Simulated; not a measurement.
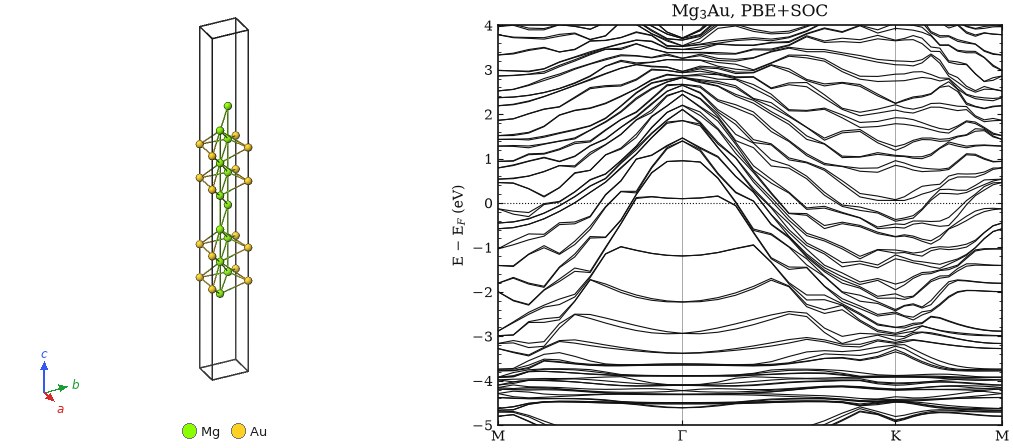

Band structure, beside the structure. Energies are counted from the Fermi level.

Calculation on a (001) slab cut from Mg₃Au (P6_3/mmc), ended by Mg above and MgAu below, 16 atoms in the cell.

Level of theory: DFT PBE, spin-orbit coupling, plane waves, PAW, 9×9×1 k mesh, 420 eV cutoff, Gaussian smearing of 0.1 eV.

Q: Metal, semiconductor or insulator?

A: A metal: 18 spinor bands cross the Fermi level along this path (the two partners of a degenerate pair count as two).

Q: On which lines of the path do bands cross the Fermi level?

A: Bands cross the Fermi level on every line of the path.

Q: Which levels at M lie nearest to the Fermi level?

A: At M the nearest levels lie 0.13 eV below and 0.46 eV above the Fermi level.

Timing: the PBE single point with spin-orbit coupling behind this (16 atoms in its input) took 35 min (wall time) on 4 threads of Arm Neoverse V1, with a peak memory of 9 GiB. The host was shared, and the program was a development build.
